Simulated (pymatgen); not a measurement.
# X-ray and neutron powder patterns of SeO₃

SeO₃ in the orthorhombic space group P2₁2₁2₁, a = 5.582 Å, b = 6.126 Å and c = 9.452 Å (computed by DFT). The two patterns below are simulations from the same structure, for Cu Kα radiation (1.5418 Å) and neutrons of 1.494 Å (without magnetic scattering). The axis Q = 4π sin θ/λ doesn’t depend on the wavelength, so lines of the same planes stand at the same place.

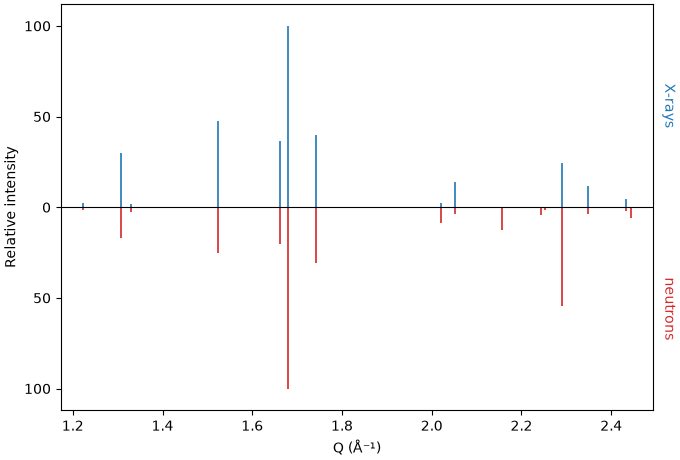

(012), at d = 3.742 Å, is the strongest line with both in the range shown. (103) goes from 24 % with X-rays to 55 % with neutrons. X-rays scatter from electrons, so Se with 34 of them outweighs O with 8, and the atoms' scattering falls off towards high Q. Neutrons scatter from nuclei, without such a fall-off, and with scattering lengths that have nothing to do with the number of electrons: 8.0 fm for Se and 5.8 fm for O. The X-ray pattern was computed with B factors of 0.7 to 0.9 Å², the neutron pattern with B factors of 0.8 to 1.2 Å². Both patterns are scaled to their strongest line in the range shown; lines under about 0.5 % are missing. The structure is taken as given: this run doesn't tell whether it is the form that the compound takes at room conditions.

Wall times of the underlying runs (pymatgen, SeO3), all on 1 thread of Arm Neoverse V2, shared host:

| run | wall time |
| --- | --- |
| X-ray powder pattern | 1.2 s |
| neutron powder pattern | 1.2 s |
